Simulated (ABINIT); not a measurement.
# Mo (Im-3m): electron-phonon coupling

Aim: phonons of metallic Mo (Im-3m) and how strongly they couple to the electrons.

Calculated with ABINIT 10.8.3; DFT LDA, scalar-relativistic, plane waves, PseudoDojo norm-conserving pseudopotentials.

## Step 1: The structure

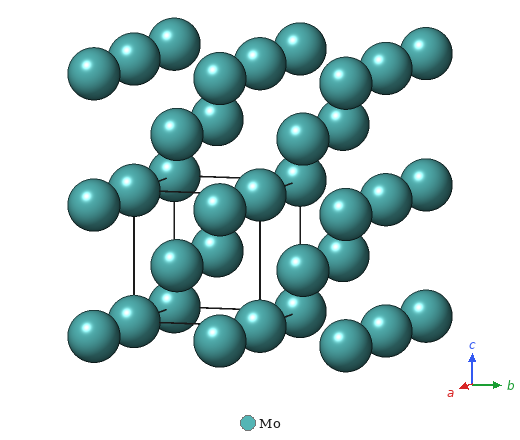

The starting structure, seen slightly off an axis (molybdenum teal). 2×2×2 cells are drawn. This picture shows the conventional cell, with its axes. Some periodic images of atoms are drawn too.

As a file:

```cif
data_structure
_symmetry_space_group_name_H-M 'P 1'
_symmetry_Int_Tables_number 1
_cell_length_a 2.7252
_cell_length_b 2.7252
_cell_length_c 2.7252
_cell_angle_alpha 109.471
_cell_angle_beta 109.471
_cell_angle_gamma 109.471
_cell_volume 15.58
loop_
_atom_site_label
_atom_site_type_symbol
_atom_site_fract_x
_atom_site_fract_y
_atom_site_fract_z
_atom_site_occupancy
Mo1 Mo 0.00000 0.00000 0.00000 1
```

## Step 2: A first look

A first run with smearing and empty bands tells whether the crystal has a gap, which decides between fixed occupations and smearing later on.

File probe.abi:

```
# ground state
tolvrs 1.0d-08
prtden 1
prtwf 1

# basis, mesh and filling
ecut 36.0
ngkpt 8 8 8
nshiftk 1
shiftk 0.0 0.0 0.0
istwfk *1
occopt 7
tsmear 0.005
nband 13
nstep 100
diemac 9.0
prtebands 0
prtgsr 0

# cell and atoms
acell 5.149947249 5.149947249 5.149947249
rprim 
    -0.5773502692 0.5773502692 0.5773502692
    0.5773502692 -0.5773502692 0.5773502692
    0.5773502692 0.5773502692 -0.5773502692
ntypat 1
znucl 42
natom 1
typat 1
xred 
    0.0 0.0 0.0
pp_dirpath "./pseudo"
pseudos "Mo.upf"
```

Started as:

```
$ OMP_NUM_THREADS=1 mpirun -n 8 abinit probe.abi > probe.log
```

Numbers of over 12 decimals in the logs are rounded to 6 here.

probe.abo, the main output file:

```text
[banners, grids, parts of the stress and lines that vanish by symmetry left out]
- input  file    -> probe.abi
- output file    -> probe.abo
- root for input  files -> probei
[...]
Symmetries : space group Im -3 m (#229); Bravais cI (body-center cubic)
[...]
mpw =        1094          nfft =       27000          nkpt =          29
[...]
== DATASET  1 ==================================================================
[...]
cutoff_energies: {ecut:  36.0, pawecutdg:  -1.0, }
[...]
ETOT  1  -70.325594781509    -7.033E+01 1.202E-01 1.110E+02
 ETOT  2  -70.361269554431    -3.567E-02 8.872E-03 3.345E+01
 ETOT  3  -70.368909449209    -7.640E-03 4.349E-03 6.108E-03
 ETOT  4  -70.368913248030    -3.799E-06 9.158E-04 9.961E-05
 ETOT  5  -70.368913270699    -2.267E-08 5.883E-04 4.429E-07
 ETOT  6  -70.368913270801    -1.020E-10 1.436E-04 5.201E-10
 At SCF step    6       vres2   =  5.20E-10 < tolvrs=  1.00E-08 =>converged.
[...]
sigma(1 1)=  3.05543709E-04  sigma(3 2)=  0.00000000E+00
  sigma(2 2)=  3.05543709E-04  sigma(3 1)=  0.00000000E+00
  sigma(3 3)=  3.05543709E-04  sigma(2 1)=  0.00000000E+00
[...]
convergence: {deltae: -1.020E-10, res2:  5.201E-10, residm:  1.436E-04, diffor: null, }
etotal    :  -7.03689133E+01
[...]
sigma(1 1)=  3.05543709E-04  sigma(3 2)=  0.00000000E+00
  sigma(2 2)=  3.05543709E-04  sigma(3 1)=  0.00000000E+00
  sigma(3 3)=  3.05543709E-04  sigma(2 1)=  0.00000000E+00
[...]
- sigma(1 1)=  8.98940629E+00  sigma(3 2)=  0.00000000E+00
- sigma(2 2)=  8.98940629E+00  sigma(3 1)=  0.00000000E+00
- sigma(3 3)=  8.98940629E+00  sigma(2 1)=  0.00000000E+00
[...]
fcart     -0.0000000000E+00 -0.0000000000E+00 -0.0000000000E+00
           strten      3.0554370950E-04  3.0554370950E-04  3.0554370950E-04
================================================================================

[key lines of the parts left out:]
pressure_GPa:  -8.9894E+00
```

The job ended after 2.7 s (8 MPI ranks of Intel Xeon 6975P-C (Granite Rapids), shared host; 17 s of CPU time).

Read from the output:

```yaml
volume_per_atom: 15.58 Å³
pressure: -8.989 GPa
gap_on_the_k_mesh: 0 eV
```

No gap opens on this mesh, so smearing is kept; the printed pressure holds the stress of the finite basis too.

## Step 3: Relaxation

The harmonic expansion needs vanishing forces, and a free crystal bears no stress, so cell and atoms are brought to rest. Stress is more sensitive to the basis than forces are: the last 3 Ha under the cutoff are smoothed with ecutsm, and the cutoff is raised above that of the later runs.

File relax.abi:

```
# relaxation
ionmov 2
optcell 2
dilatmx 1.08
ntime 40
tolmxf 1.0d-05
tolvrs 1.0d-14
prtwf 0
prtden 0
chksymtnons 0

# basis, mesh and filling
ecut 44.0
ecutsm 3.0
ngkpt 12 12 12
nshiftk 1
shiftk 0.0 0.0 0.0
istwfk *1
occopt 7
tsmear 0.01
nband 13
nstep 100
diemac 1000000.0
prtebands 0
prtgsr 0

# cell and atoms
acell 5.149947249 5.149947249 5.149947249
rprim 
    -0.5773502692 0.5773502692 0.5773502692
    0.5773502692 -0.5773502692 0.5773502692
    0.5773502692 0.5773502692 -0.5773502692
ntypat 1
znucl 42
natom 1
typat 1
xred 
    0.0 0.0 0.0
pp_dirpath "./pseudo"
pseudos "Mo.upf"
```

Started as:

```
$ OMP_NUM_THREADS=1 mpirun -n 8 abinit relax.abi > relax.log
```

relax.abo, the main output file:

```text
[banners, grids, parts of the stress and lines that vanish by symmetry left out]
- input  file    -> relax.abi
- output file    -> relax.abo
- root for input  files -> relaxi
[...]
Symmetries : space group Im -3 m (#229); Bravais cI (body-center cubic)
[...]
mpw =        1878          nfft =       46656          nkpt =          72
[...]
== DATASET  1 ==================================================================
[...]
cutoff_energies: {ecut:  44.0, pawecutdg:  -1.0, }
[...]
ETOT  1  -70.325101657578    -7.033E+01 1.960E-01 1.827E+02
 ETOT  2  -70.365582110061    -4.048E-02 2.854E-02 3.796E+01
 ETOT  3  -70.370542727743    -4.961E-03 5.186E-03 9.281E-03
 ETOT  4  -70.370544899264    -2.172E-06 2.911E-03 1.389E-04
 ETOT  5  -70.370544915113    -1.585E-08 1.869E-03 5.432E-07
[...]
At SCF step    8       vres2   =  2.45E-15 < tolvrs=  1.00E-14 =>converged.
[...]
sigma(1 1)=  3.04304058E-04  sigma(3 2)=  0.00000000E+00
  sigma(2 2)=  3.04304058E-04  sigma(3 1)=  0.00000000E+00
  sigma(3 3)=  3.04304058E-04  sigma(2 1)=  0.00000000E+00
[...]
convergence: {deltae:  5.969E-13, res2:  2.451E-15, residm:  4.897E-04, diffor: null, }
etotal    :  -7.03705449E+01
[...]
ETOT  1  -70.368422069073    -7.037E+01 1.278E+00 2.213E+01
[...]
At SCF step    8       vres2   =  3.93E-16 < tolvrs=  1.00E-14 =>converged.
[...]
sigma(1 1)=  4.98584374E-05  sigma(3 2)=  0.00000000E+00
  sigma(2 2)=  4.98584374E-05  sigma(3 1)=  0.00000000E+00
  sigma(3 3)=  4.98584374E-05  sigma(2 1)=  0.00000000E+00
[...]
convergence: {deltae:  6.679E-13, res2:  3.933E-16, residm:  1.526E-03, diffor: null, }
etotal    :  -7.03710591E+01
[...]
ETOT  1  -70.370979957927    -7.037E+01 1.933E-03 7.844E-01
[...]
At SCF step    7       vres2   =  1.39E-15 < tolvrs=  1.00E-14 =>converged.
[...]
sigma(1 1)= -2.14034846E-06  sigma(3 2)=  0.00000000E+00
  sigma(2 2)= -2.14034846E-06  sigma(3 1)=  0.00000000E+00
  sigma(3 3)= -2.14034846E-06  sigma(2 1)=  0.00000000E+00
[...]
convergence: {deltae: -2.117E-12, res2:  1.390E-15, residm:  2.242E-08, diffor: null, }
etotal    :  -7.03710719E+01
[...]
ETOT  1  -70.371071756087    -7.037E+01 4.402E-08 1.314E-03
[...]
ETOT  5  -70.371071909634     2.117E-12 2.059E-08 2.026E-12
 ETOT  6  -70.371071909637    -3.411E-12 1.253E-08 3.427E-15
 At SCF step    6       vres2   =  3.43E-15 < tolvrs=  1.00E-14 =>converged.
[...]
sigma(1 1)=  1.35752465E-08  sigma(3 2)=  0.00000000E+00
  sigma(2 2)=  1.35752465E-08  sigma(3 1)=  0.00000000E+00
  sigma(3 3)=  1.35752465E-08  sigma(2 1)=  0.00000000E+00
[...]
convergence: {deltae: -3.411E-12, res2:  3.427E-15, residm:  1.253E-08, diffor: null, }
etotal    :  -7.03710719E+01
[...]
At Broyd/MD step   4, gradients are converged :
[...]
sigma(1 1)=  1.35752465E-08  sigma(3 2)=  0.00000000E+00
  sigma(2 2)=  1.35752465E-08  sigma(3 1)=  0.00000000E+00
  sigma(3 3)=  1.35752465E-08  sigma(2 1)=  0.00000000E+00
[...]
- sigma(1 1)=  3.99397540E-04  sigma(3 2)=  0.00000000E+00
- sigma(2 2)=  3.99397540E-04  sigma(3 1)=  0.00000000E+00
- sigma(3 3)=  3.99397540E-04  sigma(2 1)=  0.00000000E+00
[...]
fcart     -0.0000000000E+00 -0.0000000000E+00 -0.0000000000E+00
           strten      1.3575246451E-08  1.3575246455E-08  1.3575246465E-08
================================================================================

[key lines of the parts left out:]
pressure_GPa:  -3.9940E-04
Total energy (etotal) [Ha]= -7.03710719096370E+01
```

Run time: 18 s. Hardware: 8 MPI ranks; 2.3 min of CPU time.

Relaxation path:

| step | energy less that of the first step (eV) | largest force (eV/Å) | volume (Å³) |
| --- | --- | --- | --- |
| 1 | 0.0000 | 0.0000 | 15.58 |
| 2 | -0.0140 | 0.0000 | 15.16 |
| 3 | -0.0143 | 0.0000 | 15.08 |
| 4 | -0.0143 | 0.0000 | 15.08 |

| conventional cell, symmetrised | before | after | change |
| --- | --- | --- | --- |
| a (Å) | 3.147 | 3.113 | -1.1 % |
| b (Å) | 3.147 | 3.113 | -1.1 % |
| c (Å) | 3.147 | 3.113 | -1.1 % |
| volume (Å³/atom) | 15.58 | 15.08 | -3.2 % |

The relaxed structure:

```xyz
1
Lattice="-1.5564 1.5564 1.5564 1.5564 -1.5564 1.5564 1.5564 1.5564 -1.5564" Properties=species:S:1:pos:R:3 pbc="T T T"
Mo    0.0000    0.0000    0.0000
```

Numbers from this step:

```
volume per atom : 15.08 Å³
pressure        : -3.99e-4 GPa
```

The volume changes by -3.2 % in this run and stands -3.2 % from the first cell.

## Step 4: Ground state

The response is built on these wavefunctions, so the potential is converged far more tightly than an energy would need. Smearing stays on, as the first look found no gap above 0.3 eV.

File gs.abi:

```
# ground state
tolvrs 1.0d-16
prtden 1
prtwf 1

# basis, mesh and filling
ecut 36.0
ngkpt 12 12 12
nshiftk 1
shiftk 0.0 0.0 0.0
istwfk *1
occopt 7
tsmear 0.01
nband 13
nstep 100
diemac 1000000.0
prtebands 0
prtgsr 0

# cell and atoms
acell 5.094382828 5.094382828 5.094382828
rprim 
    -0.5773502692 0.5773502692 0.5773502692
    0.5773502692 -0.5773502692 0.5773502692
    0.5773502692 0.5773502692 -0.5773502692
ntypat 1
znucl 42
natom 1
typat 1
xred 
    0.0 0.0 0.0
pp_dirpath "./pseudo"
pseudos "Mo.upf"
```

Started as:

```
$ OMP_NUM_THREADS=1 mpirun -n 8 abinit gs.abi > gs.log
```

gs.abo, the main output file:

```text
[banners, grids, parts of the stress and lines that vanish by symmetry left out]
- input  file    -> gs.abi
- output file    -> gs.abo
- root for input  files -> gsi
[...]
Symmetries : space group Im -3 m (#229); Bravais cI (body-center cubic)
[...]
mpw =        1088          nfft =       27000          nkpt =          72
[...]
== DATASET  1 ==================================================================
[...]
cutoff_energies: {ecut:  36.0, pawecutdg:  -1.0, }
[...]
ETOT  1  -70.327822403356    -7.033E+01 2.577E-01 1.022E+02
 ETOT  2  -70.366239648806    -3.842E-02 1.134E-02 2.132E+01
 ETOT  3  -70.370931349935    -4.692E-03 2.347E-03 1.446E-03
 ETOT  4  -70.370932381213    -1.031E-06 1.537E-03 7.122E-05
 ETOT  5  -70.370932394759    -1.355E-08 3.951E-04 2.247E-07
 ETOT  6  -70.370932394808    -4.921E-11 8.726E-04 1.293E-10
 ETOT  7  -70.370932394807     1.151E-12 1.998E-04 4.828E-13
 ETOT  8  -70.370932394808    -9.948E-13 1.184E-03 1.210E-15
 ETOT  9  -70.370932394808    -2.132E-13 2.058E-04 2.428E-19
 At SCF step    9       vres2   =  2.43E-19 < tolvrs=  1.00E-16 =>converged.
[...]
sigma(1 1)=  2.06469557E-05  sigma(3 2)=  0.00000000E+00
  sigma(2 2)=  2.06469557E-05  sigma(3 1)=  0.00000000E+00
  sigma(3 3)=  2.06469557E-05  sigma(2 1)=  0.00000000E+00
[...]
convergence: {deltae: -2.132E-13, res2:  2.428E-19, residm:  2.058E-04, diffor: null, }
etotal    :  -7.03709324E+01
[...]
sigma(1 1)=  2.06469557E-05  sigma(3 2)=  0.00000000E+00
  sigma(2 2)=  2.06469557E-05  sigma(3 1)=  0.00000000E+00
  sigma(3 3)=  2.06469557E-05  sigma(2 1)=  0.00000000E+00
[...]
- sigma(1 1)=  6.07454410E-01  sigma(3 2)=  0.00000000E+00
- sigma(2 2)=  6.07454410E-01  sigma(3 1)=  0.00000000E+00
- sigma(3 3)=  6.07454410E-01  sigma(2 1)=  0.00000000E+00
[...]
fcart     -0.0000000000E+00 -0.0000000000E+00 -0.0000000000E+00
           strten      2.0646955734E-05  2.0646955734E-05  2.0646955734E-05
================================================================================

[key lines of the parts left out:]
pressure_GPa:  -6.0745E-01
```

The job ended after 4.8 s (8 MPI ranks; 35 s of CPU time).

Read from the output:

| Quantity | Value |
| --- | --- |
| pressure | -0.6075 GPa |

The cell stands at -0.61 GPa: the relaxation ran with a smoothed and higher cutoff, and the difference is a stress of the finite basis.

[end of part 1 of 5]

[Host names and launcher messages were left out of these logs when they were recorded.]

[Logs are printed without paths, hosts, clocks, repeated set-up lines and the standing remarks that a program may print on its own settings, such as how far it seeks lower states.]

[Hosts, paths, dates, database ids (printed as entryN), source tags and the programs' standing remarks are cut or masked in the printed files.]
